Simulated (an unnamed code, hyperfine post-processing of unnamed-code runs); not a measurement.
**VBrO: paramagnetic NMR shifts**

How far does V shift the 17O and 81Br resonances of VBrO at 320 K?

Main program and level: unnamed code; DFT, r2SCAN, plane-wave PAW, default files (PAW set soft_2), collinear spin, scalar-relativistic.

In doubt: where a d or f shell is part filled, a hybrid can land on a higher state (unnamed code), so the values of those runs are not to be relied on.

## 1. The starting structure

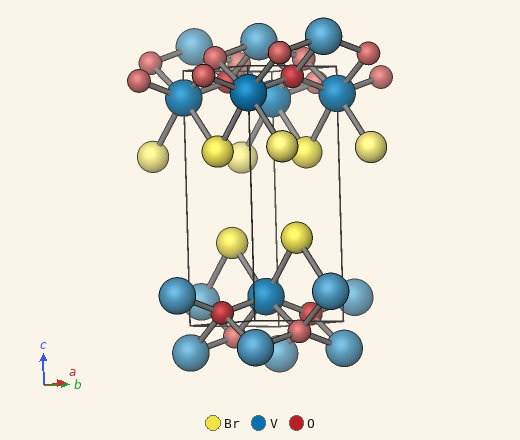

Start, viewed from a free direction; bromine yellow, vanadium blue, oxygen red. Some periodic images of atoms are drawn too.

The cell is an entry of the Crystallography Open Database; it need not be the form that is stable at ambient conditions. The atoms were relaxed beforehand at this level of theory at fixed cell, with all moments parallel.

## 2. Saturated spin state

The hyperfine field is read from the state with all V moments parallel, which stands for the saturated paramagnet.

Input file input.yaml:

```yaml
crystal:
  lattice:
    - [3.38, 0.0, 0.0]
    - [0.0, 3.775, 0.0]
    - [0.0, 0.0, 8.425]
  atoms:
    - { symbol: Br, position: [0.5, 0.0, 0.6733667268] }
    - { symbol: Br, position: [0.0, 0.5, 0.3266332732] }
    - { symbol: V, position: [0.0, 0.0, 0.8939362018], spin: 2.0 }
    - { symbol: V, position: [0.5, 0.5, 0.1060637982], spin: 2.0 }
    - { symbol: O, position: [0.5, 0.0, 0.0405005] }
    - { symbol: O, position: [0.0, 0.5, 0.9594995] }
magnetization:
  spin_polarized: true
kpoints:
  mp_grid: { grid: [6, 6, 3] }
scf:
  lower_state_search: "off"
  occupations: { method: fermi_dirac, width: 0.02 }
hamiltonian:
  xc: r2scan
output:
  efg:
    contact_densities: true
    quadrupole_moments_barn: { Br: 0.2579, V: -0.052, O: -0.02558 }
  forces: false
  write_density: true
  write_potential: true
  elf: true
  volumetric_format: npy
```

Launch:

```bash
> dft run input.yaml --threads 4 --pin off --max-ram 8192MiB --backend cpu --events-out ev --progress --plain --runs-dir out
```

Numbers of over 12 decimals in the logs are rounded to 6 here.

The program printed:

```text
[a pick of lines, long numbers rounded; other set-up, energy and force rows are left out]
Functional definition: r2SCAN
Crystal: 6 atoms, lattice volume = 107.499 Å³
Basis set: ecut = 500 eV, 2699 PW (Γ), exchange–correlation on 100×120×256 points (64 copies of the dense FFT grid, shifted against one another)
Symmetry: 8 space group operations
Magnetic group: BNS 59.405 (UNI 503), of the structure as read, at distance tolerance 4.8e-5 Å
k-points: 32 of 108
Functional: x = r2scan, c = r2scan; τ floored in thin density (d = 2e-4 eV/Å³)
SCF iter   1: F=-12551.783022 eV  HF=-12563.266073 eV  |F-HF|=1.15e1  |Δ(HF+E_count)|=         —  Δρ=5.54e-2 (↑5.54e-2 ↓3.25e-2)  dr2=1.43e1  dr2_τ=1.21e-1  dr2_m=3.72e-1  M=4.000 μB ∫|m|=5.017 μB  β_m=1.00  ethr=3.10e-3  ⟨swp⟩=6.6  Hψ=9353  notcnv=0
preconditioner: auto → Kerker (q_TF=auto, 2.417 Å⁻¹)  [metal: Δε(μ)=0.019 eV  Ē_g=8.477 eV  σ=0.020 eV  W_gap=0.23  n_scr=26 (ndim 8)  ℏωp=21.5 eV  f_vac=0.036  D(μ)=2.84/eV (n_scr^D=16)]
SCF iter   2: F=-12562.047032 eV  HF=-12563.064072 eV  |F-HF|=1.02e0  |Δ(HF+E_count)|=   2.02e-1  Δρ=2.03e-2 (↑2.03e-2 ↓1.51e-2)  dr2=2.27e0  dr2_τ=2.51e-2  dr2_m=5.53e-2  M=4.000 μB ∫|m|=4.652 μB  β_m=0.30  ethr=3.10e-3  ⟨swp⟩=2.9  Hψ=4943  notcnv=0  defer=105  κ⁻¹=1.0e0(r=1)
SCF iter   3: F=-12562.924150 eV  HF=-12563.290032 eV  |F-HF|=3.66e-1  |Δ(HF+E_count)|=   2.26e-1  Δρ=1.59e-2 (↑1.59e-2 ↓1.05e-2)  dr2=1.04e0  dr2_τ=6.21e-3  dr2_m=4.96e-2  M=4.000 μB ∫|m|=4.519 μB  β_m=0.30  ethr=3.10e-3  ⟨swp⟩=2.0  Hψ=2751  notcnv=0  defer=105  κ⁻¹=1.9e-2(r=2)
SCF iter   4: F=-12563.469148 eV  HF=-12563.380286 eV  |F-HF|=8.89e-2  |Δ(HF+E_count)|=   9.03e-2  Δρ=9.50e-3 (↑9.50e-3 ↓5.81e-3)  dr2=1.69e-1  dr2_τ=3.21e-3  dr2_m=3.81e-2  M=4.000 μB ∫|m|=4.417 μB  β_m=0.30  ethr=2.00e-3  ⟨swp⟩=2.4  Hψ=3821  notcnv=0  defer=111  κ⁻¹=1.0e-3(r=3)
SCF iter   5: F=-12563.545110 eV  HF=-12563.447632 eV  |F-HF|=9.75e-2  |Δ(HF+E_count)|=   6.73e-2  Δρ=7.45e-3 (↑7.45e-3 ↓5.61e-3)  dr2=5.29e-2  dr2_τ=1.81e-3  dr2_m=3.07e-2  M=4.000 μB ∫|m|=4.365 μB  β_m=0.30  ethr=3.24e-4  ⟨swp⟩=2.1  Hψ=3470  notcnv=0  defer=111  κ⁻¹=3.1e-4(r=4)
SCF iter   6: F=-12563.578976 eV  HF=-12563.505302 eV  |F-HF|=7.37e-2  |Δ(HF+E_count)|=   5.77e-2  Δρ=7.09e-3 (↑7.09e-3 ↓4.93e-3)  dr2=2.89e-2  dr2_τ=1.21e-3  dr2_m=2.83e-2  M=4.000 μB ∫|m|=4.339 μB  β_m=0.30  ethr=1.02e-4  ⟨swp⟩=2.5  Hψ=3793  notcnv=0  defer=111  κ⁻¹=4.8e-5(r=5)
SCF iter   7: F=-12563.600064 eV  HF=-12563.552992 eV  |F-HF|=4.71e-2  |Δ(HF+E_count)|=   4.77e-2  Δρ=5.68e-3 (↑3.80e-3 ↓5.68e-3)  dr2=1.50e-2  dr2_τ=8.53e-4  dr2_m=1.95e-2  M=4.000 μB ∫|m|=4.315 μB  β_m=0.30  ethr=5.55e-5  ⟨swp⟩=2.6  Hψ=4486  notcnv=0  defer=111  κ⁻¹=5.3e-6(r=6)
SCF iter   8: F=-12563.625496 eV  HF=-12563.585093 eV  |F-HF|=4.04e-2  |Δ(HF+E_count)|=   3.21e-2  Δρ=5.37e-3 (↑5.37e-3 ↓3.58e-3)  dr2=6.56e-3  dr2_τ=5.67e-4  dr2_m=1.91e-2  M=4.000 μB ∫|m|=4.285 μB  β_m=1.20  ethr=2.89e-5  ⟨swp⟩=2.9  Hψ=4162  notcnv=0  defer=112
SCF iter   9: F=-12563.657728 eV  HF=-12563.622486 eV  |F-HF|=3.52e-2  |Δ(HF+E_count)|=   3.74e-2  Δρ=4.38e-3 (↑4.38e-3 ↓1.05e-3)  dr2=1.21e-2  dr2_τ=3.42e-4  dr2_m=3.09e-3  M=4.000 μB ∫|m|=4.219 μB  β_m=1.20  ethr=1.26e-5  ⟨swp⟩=2.5  Hψ=4501  notcnv=0  defer=112  κ⁻¹=1.0e0(r=1)
SCF iter  10: F=-12563.674895 eV  HF=-12563.640395 eV  |F-HF|=3.45e-2  |Δ(HF+E_count)|=   1.79e-2  Δρ=4.33e-3 (↑4.33e-3 ↓1.91e-3)  dr2=1.44e-2  dr2_τ=2.65e-4  dr2_m=1.57e-3  M=4.000 μB ∫|m|=4.182 μB  β_m=1.20  ethr=1.26e-5  ⟨swp⟩=2.3  Hψ=4502  notcnv=0  defer=108  κ⁻¹=2.7e-2(r=2)
[...]
SCF iter  16: F=-12563.712089 eV  HF=-12563.711035 eV  |F-HF|=1.05e-3  |Δ(HF+E_count)|=   7.44e-4  Δρ=5.73e-4 (↑5.73e-4 ↓1.47e-4)  dr2=2.67e-4  dr2_τ=6.26e-6  dr2_m=7.85e-5  M=4.000 μB ∫|m|=4.101 μB  β_m=1.20  ethr=3.14e-6  ⟨swp⟩=2.0  Hψ=4339  notcnv=0  defer=121  κ⁻¹=1.2e-4(r=8)
SCF iter  17: F=-12563.711610 eV  HF=-12563.708519 eV  |F-HF|=3.09e-3  |Δ(HF+E_count)|=   2.52e-3  Δρ=1.36e-3 (↑1.36e-3 ↓1.72e-4)  dr2=6.16e-4  dr2_τ=2.86e-5  dr2_m=4.16e-4  M=4.000 μB ∫|m|=4.097 μB  β_m=1.20  ethr=5.14e-7  ⟨swp⟩=2.0  Hψ=4178  notcnv=0  defer=121  κ⁻¹=1.1e-4(r=8)
SCF iter  18: F=-12563.712291 eV  HF=-12563.712183 eV  |F-HF|=1.08e-4  |Δ(HF+E_count)|=   3.66e-3  Δρ=6.41e-4 (↑6.41e-4 ↓1.07e-4)  dr2=1.79e-4  dr2_τ=6.79e-6  dr2_m=1.07e-4  M=4.000 μB ∫|m|=4.107 μB  β_m=1.20  ethr=5.14e-7  ⟨swp⟩=2.3  Hψ=4386  notcnv=0  defer=121  κ⁻¹=6.3e-5(r=8)
SCF iter  19: F=-12563.712356 eV  HF=-12563.712291 eV  |F-HF|=6.43e-5  |Δ(HF+E_count)|=   1.08e-4  Δρ=1.92e-4 (↑1.92e-4 ↓5.49e-5)  dr2=2.03e-5  dr2_τ=8.30e-7  dr2_m=7.26e-6  M=4.000 μB ∫|m|=4.105 μB  β_m=1.20  ethr=3.44e-7  ⟨swp⟩=2.0  Hψ=3891  notcnv=0  defer=121  κ⁻¹=1.2e-4(r=8)
SCF iter  20: F=-12563.712357 eV  HF=-12563.712333 eV  |F-HF|=2.42e-5  |Δ(HF+E_count)|=   4.17e-5  Δρ=1.47e-4 (↑1.47e-4 ↓4.37e-5)  dr2=1.31e-5  dr2_τ=5.77e-7  dr2_m=4.49e-6  M=4.000 μB ∫|m|=4.106 μB  β_m=1.20  ethr=3.91e-8  ⟨swp⟩=2.3  Hψ=3134  notcnv=0  defer=121  κ⁻¹=1.4e-5(r=8)
SCF iter  21: F=-12563.712354 eV  HF=-12563.712326 eV  |F-HF|=2.79e-5  |Δ(HF+E_count)|=   7.12e-6  Δρ=2.13e-4 (↑2.13e-4 ↓2.60e-5)  dr2=1.62e-5  dr2_τ=8.30e-7  dr2_m=1.10e-5  M=4.000 μB ∫|m|=4.106 μB  β_m=1.20  ethr=2.52e-8  ⟨swp⟩=2.1  Hψ=3410  notcnv=0  defer=121  κ⁻¹=3.0e-5(r=8)
SCF iter  22: F=-12563.712367 eV  HF=-12563.712365 eV  |F-HF|=2.06e-6  |Δ(HF+E_count)|=   3.92e-5  Δρ=1.18e-5 (↑1.01e-5 ↓1.18e-5)  dr2=6.27e-7  dr2_τ=4.78e-9  dr2_m=1.14e-8  M=4.000 μB ∫|m|=4.107 μB  β_m=1.20  ethr=2.52e-8  ⟨swp⟩=2.0  Hψ=3709  notcnv=0  defer=121  κ⁻¹=1.6e-5(r=8)
SCF iter  23: F=-12563.712368 eV  HF=-12563.712367 eV  |F-HF|=4.44e-7  |Δ(HF+E_count)|=   1.83e-6  Δρ=7.89e-6 (↑7.66e-6 ↓7.89e-6)  dr2=2.35e-7  dr2_τ=2.82e-9  dr2_m=2.15e-9  M=4.000 μB ∫|m|=4.107 μB  β_m=1.20  ethr=1.21e-9  ⟨swp⟩=2.0  Hψ=3304  notcnv=0  defer=121  κ⁻¹=2.1e-5(r=8)
SCF iter  24: F=-12563.712368 eV  HF=-12563.712368 eV  |F-HF|=1.52e-7  |Δ(HF+E_count)|=   3.32e-7  Δρ=4.98e-6 (↑4.98e-6 ↓4.28e-6)  dr2=4.53e-8  dr2_τ=1.33e-9  dr2_m=1.87e-9  M=4.000 μB ∫|m|=4.107 μB  β_m=1.20  ethr=1.92e-10  ⟨swp⟩=5.5  Hψ=7506  notcnv=0  κ⁻¹=5.4e-6(r=8)
SCF iter  25: F=-12563.712368 eV  HF=-12563.712368 eV  |F-HF|=1.43e-7  |Δ(HF+E_count)|=   2.38e-8  Δρ=2.21e-6 (↑2.03e-6 ↓2.21e-6)  dr2=9.23e-9  dr2_τ=3.60e-10  dr2_m=5.50e-10  M=4.000 μB ∫|m|=4.107 μB  ethr=8.70e-11  ⟨swp⟩=2.7  Hψ=4212  notcnv=0
SCF 1 converged in 25 iterations: F = -12563.712368 eV  dr2 = 9.23e-9
SCF converged after 25 iterations
Magnetization: 4.0000 μB (28.0000 up, 24.0000 down)
Absolute magnetization: 4.1077 μB (∫|ρ↑−ρ↓|, with the PAW one-centre terms)
Per-site moments (μB) at R_I (Å): [(-0.00482502, 1.036137), (-0.00482502, 1.036137), (1.530795, 0.811249), (1.530795, 0.811249), (0.011296, 0.811249), (0.011296, 0.811249)]
Free energy (F): -12563.712368 eV
Fermi energy:    7.278687 eV
--- PAW observables at the nuclei: V_zz in 10²¹ V/m², potentials from the cell's mean, atoms counted from 1 ---
  atom   1  Br V_zz =   -11.969060   η = 0.3161   by run symmetry: allowed   C_q = -74.6390 MHz
            electrostatic potential = -4908.552822 V   contact ρ = 293000.497751 e/Å³   contact ρ_s (e/Å³): all electrons +0.339514, valence +0.368427
  atom   2  Br V_zz =   -11.969060   η = 0.3161   by run symmetry: allowed   C_q = -74.6390 MHz
            electrostatic potential = -4908.552822 V   contact ρ = 293000.497751 e/Å³   contact ρ_s (e/Å³): all electrons +0.339514, valence +0.368427
  atom   3  V  V_zz =    -5.548113   η = 0.8324   by run symmetry: allowed   C_q = +6.9759 MHz
            electrostatic potential = -2687.809282 V   contact ρ = 65927.616187 e/Å³   contact ρ_s (e/Å³): all electrons -0.927659, valence +2.674972
  atom   4  V  V_zz =    -5.548113   η = 0.8324   by run symmetry: allowed   C_q = +6.9759 MHz
            electrostatic potential = -2687.809282 V   contact ρ = 65927.616187 e/Å³   contact ρ_s (e/Å³): all electrons -0.927659, valence +2.674972
  atom   5  O  V_zz =    +1.759336   η = 0.1838   by run symmetry: allowed   C_q = -1.0882 MHz
            electrostatic potential = -621.892305 V   contact ρ = 2151.417719 e/Å³   contact ρ_s (e/Å³): all electrons +0.006045, valence +0.029439
  atom   6  O  V_zz =    +1.759336   η = 0.1838   by run symmetry: allowed   C_q = -1.0882 MHz
            electrostatic potential = -621.892305 V   contact ρ = 2151.417719 e/Å³   contact ρ_s (e/Å³): all electrons +0.006045, valence +0.029439
--- Band table (eV; the first three rows and the last of 64) ---
  k-point 0 ↑: bands = ["-60.8592", "-60.8367", "-33.7401", "-33.6840", "-33.6548", "-33.6036", "-33.5592", "-33.4999", "-13.8808", "-12.7507", "-8.9457", "-8.7529", "0.3545", "0.5667", "1.0623", "1.3980", "2.8481", "3.0724", "3.5505", "4.3342", "4.5071", "4.6597", "4.8057", "5.1863", "5.5773", "5.9107", "6.4145", "6.5962", "8.5137", "8.8229", "9.3838", "9.8943", "9.9046", "10.1676"]
  k-point 1 ↑: bands = ["-60.8592", "-60.8367", "-33.7401", "-33.6840", "-33.6548", "-33.6035", "-33.5592", "-33.4999", "-13.8805", "-12.7507", "-8.9826", "-8.7135", "0.3545", "0.4377", "1.0627", "1.5170", "3.0609", "3.1186", "3.5472", "4.0083", "4.5059", "4.7686", "4.8153", "5.0799", "5.5773", "5.9126", "6.4145", "6.5898", "8.4446", "8.8907", "9.3143", "9.7995", "10.0184", "10.2763"]
  k-point 2 ↑: bands = ["-60.8575", "-60.8380", "-33.7428", "-33.7062", "-33.6419", "-33.6094", "-33.5549", "-33.5035", "-13.7380", "-12.7396", "-8.8864", "-8.7177", "0.0184", "0.9823", "1.0842", "1.3709", "2.7061", "2.7460", "3.3528", "4.0440", "4.3074", "4.3180", "4.6947", "5.0035", "5.8939", "6.1225", "6.5404", "6.5761", "8.0631", "8.3165", "9.7270", "9.9345", "9.9385", "10.4992"]
  k-point 31 ↓: bands = ["-58.5893", "-58.5893", "-31.6990", "-31.6990", "-31.4977", "-31.4977", "-30.8376", "-30.8376", "-12.7927", "-12.7927", "-8.1634", "-8.1634", "-0.0337", "-0.0337", "2.1679", "2.1679", "2.4397", "2.4397", "2.5522", "2.5522", "3.6449", "3.6449", "4.0232", "4.0232", "8.6286", "8.6286", "10.0432", "10.0432", "10.5892", "10.5892", "10.7127", "10.7127", "11.4341", "11.4341"]
```

Wall time 22 s (4 threads of Arm Neoverse V2, shared host); peak memory 0.8 GiB.

The cell holds 4.00 μB on 2 V, so S = 1.00. The contact field is B = (2μ₀/3) μB ρ_s, 7.769 T for 1 e/Å³, and A_iso = γB/(2πS) sums over all ions. The valence part leaves out the polarisation of the shells that the files keep in the core (H has none; for Li and Na most or all inner electrons count as valence):

```
site  atom  atoms in cell                       links to V  field (T)  valence part (T)  A_iso (MHz)
   O     5              2  bonded to 4 V at 1.97 to 2.09 Å     0.0470             0.229       -0.271
  Br     1              2          bonded to 2 V at 2.51 Å       2.64              2.86         30.4
```

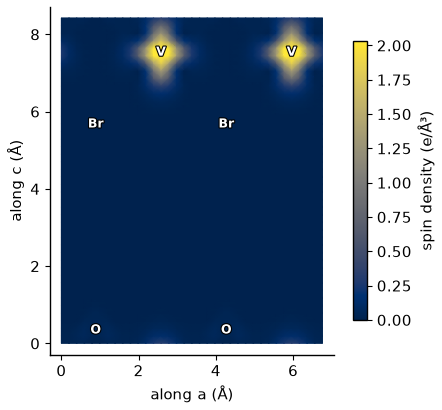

Spin density in the ac plane at fractional y = 0.000, with atoms of Br and V and O within 0.2 Å of it. The map starts off the cell's origin, so that atoms lie inside it.

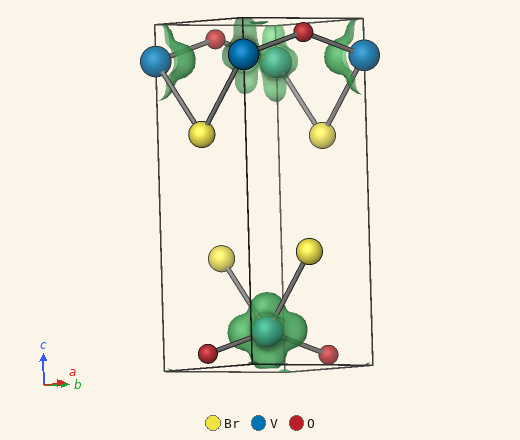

Surface of spin density = 0.23 e/Å³, which holds about 70 % of the integral of its size.

## 3. One ion reversed at a time

Above the ordering point the moments are not free: their couplings set the Weiss constant, which scales every shift. Reversing one ion measures these couplings, and shows at once how much of each shift that ion sends.

input.yaml, the sections that differ from step 2:

```yaml
crystal:
  lattice:
    - [3.38, 0.0, 0.0]
    - [0.0, 3.775, 0.0]
    - [0.0, 0.0, 8.425]
  atoms:
    - { symbol: Br, position: [0.5, 0.0, 0.6733667268] }
    - { symbol: Br, position: [0.0, 0.5, 0.3266332732] }
    - { symbol: V, position: [0.0, 0.0, 0.8939362018], spin: -1.5 }
    - { symbol: V, position: [0.5, 0.5, 0.1060637982], spin: 1.5 }
    - { symbol: O, position: [0.5, 0.0, 0.0405005] }
    - { symbol: O, position: [0.0, 0.5, 0.9594995] }
output:
  efg:
    contact_densities: true
    quadrupole_moments_barn: { Br: 0.2579, V: -0.052, O: -0.02558 }
  forces: false
# magnetization, kpoints, scf, hamiltonian: as in step 2
```

The program printed:

```text
[a pick of lines, long numbers rounded; other set-up, energy and force rows are left out]
[...]
atom   1  Br V_zz =   -11.838347   η = 0.3261   by run symmetry: allowed   C_q = -73.8239 MHz
[...]
atom   2  Br V_zz =   -11.838431   η = 0.3261   by run symmetry: allowed   C_q = -73.8244 MHz
[...]
atom   3  V  V_zz =    -5.565246   η = 0.8052   by run symmetry: allowed   C_q = +6.9975 MHz
[...]
atom   4  V  V_zz =    -5.565184   η = 0.8051   by run symmetry: allowed   C_q = +6.9974 MHz
[...]
atom   5  O  V_zz =    +1.922245   η = 0.3213   by run symmetry: allowed   C_q = -1.1890 MHz
[...]
atom   6  O  V_zz =    +1.922278   η = 0.3213   by run symmetry: allowed   C_q = -1.1890 MHz
[...]
```

Elapsed: 28 s, on 4 threads; peak memory 0.71 GiB; 1.8 min of CPU time.

The parallel state has -12563.7124 eV at zero smearing. Each flip reverses one ion with all its periodic images. It gives an energy and, by half the change of the contact field, the share of that set of ions in each shift at 320 K (ppm; atoms of one site can get unlike shares):

```
atom reversed  energy (eV)  change (meV)             O           Br
           V3  -12563.6856          26.8  -1550 / 1680  1360 / 6020
```

In mean-field theory Θ = ΔE (S + 1) / (6 S k_B): Θ = 104 K. Couplings between an ion and its own images are missing, and in this cell images lie no farther than 1.2 times the shortest distance between magnetic ions, so couplings that may matter are lost and this Θ is not relied on. Θ = 0 is used for the shifts.

## 4. Other levels of theory

Spin transfer to the ligands hangs on how far the functional delocalises the open shell, so other levels show how much the fields depend on it.

Contact fields (T) with all moments parallel; times on 4 threads of Arm Neoverse V2, shared host. PBE0 ran on a 4×4×2 mesh, against 6×6×3 for the first row. Each level takes the cutoff that its files ask for.

```
             level  moment (μB)   time       O     Br
            r2SCAN         4.00   22 s  0.0470   2.64
     LDA +U V 4 eV         4.00  7.6 s   -2.83  0.709
r2SCAN +U V 2.5 eV         4.00   19 s  -0.430   1.88
   PBE0 (in doubt)         4.00   49 s   -1.15   2.05
```

## 5. Shifts at temperature

The shift is δ = B · g μB (S + 1) / (3 k_B (T − Θ)) with g = 2; at 320 K and Θ = 0 K one tesla gives 2799 ppm. The anisotropy is a sum over point dipoles on the V ions, scaled alike; on atoms bound to V, spin in their own p shell adds an anisotropy that this leaves out.

```
site  nucleus  δ_iso (ppm)  with the calculated Θ  reduced anisotropy (ppm)  asymmetry
   O      17O          131                    194                     -1680       0.84
  Br     81Br         7380                  10900                       680       0.98
```

The reduced anisotropy is δ_zz − δ_iso, with zz the principal value farthest from δ_iso. The Weiss constant adds its own doubt: exchange couplings from semilocal functionals can miss even their sign, and a Θ lower by 100 K would lower every shift by 24 %.

17O MAS at 7.05 T (40.7 MHz), 62.5 kHz, 320 K; contact and dipolar shift alone, no orbital or quadrupolar part; lines under 1.5 % of the strongest are left out. NMR lines, with heights relative to the strongest:

```
position (ppm)     label  intensity
       -2939.2      O -2        1.9
       -1403.9      O -1         10
         131.4  O centre        100
        1666.8      O +1         11
        3202.1      O +2        1.5
```

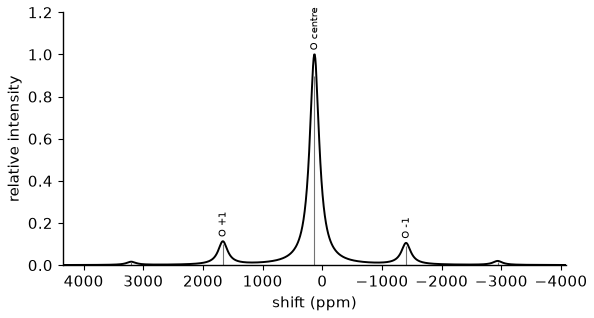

The NMR spectrum, broadened with Lorentzians of width 192 ppm; bars mark the lines.

## 6. Outcome

| Item | Value |
| --- | --- |
| spin of V | 1.00 |
| Weiss constant, mean field (rough, not used) | 104 K |
| 17O contact shift at 320 K, Θ = 0 K | 131 ppm |
| 81Br contact shift at 320 K, Θ = 0 K | 7380 ppm |

**Reading.** At 320 K the V moments shift 17O on O by 131 ppm and 81Br on Br by 7380 ppm, scaled with a pure Curie law. No measured Weiss constant is at hand, and the one from single flips is too rough to scale with, so the shifts are given for a pure Curie law; each 30 K of Θ would move them by about 9 %. The calculated Θ of 104 K would multiply them by 1.48. Over the levels shown that keep the moment and carry no mark, the field at O runs from -2.83 T (LDA +U V 4 eV) to 0.0470 T (r2SCAN); among the sites in the table it changes sign at O. On O the levels differ even in sign, so neither size nor sign of that shift is settled. 2 further runs of this session (trial settings, or flips that did not finish) are not shown. All this holds only well above the ordering temperature and the strongest exchange, neither of which is computed. The orbital (chemical) shift and the pseudocontact shift from g anisotropy are not included. The moment is taken as spin only; V in this state can carry an orbital part, which tends to lower the real effective moment. For anions bound to the magnetic ion the point-dipole anisotropy lacks the spin in their own p orbitals, and their lines are broad and relax fast. On O total and valence fields differ by over a quarter of the total (by up to 3.9 times the total); that core part hangs on the functional and on the program's treatment of the cores, and where it exceeds the total neither size nor sign of the shift is settled. The dipole sum is for a spherical crystallite; bulk susceptibility, which broadens real lines, and quadrupolar couplings are left out.

[Logs are printed without paths, hosts, clocks, repeated set-up lines and the standing remarks that a program may print on its own settings, such as how far it seeks lower states.]

[Hosts, paths, dates, database ids (printed as entryN), source tags and the programs' standing remarks are cut or masked in the printed files.]
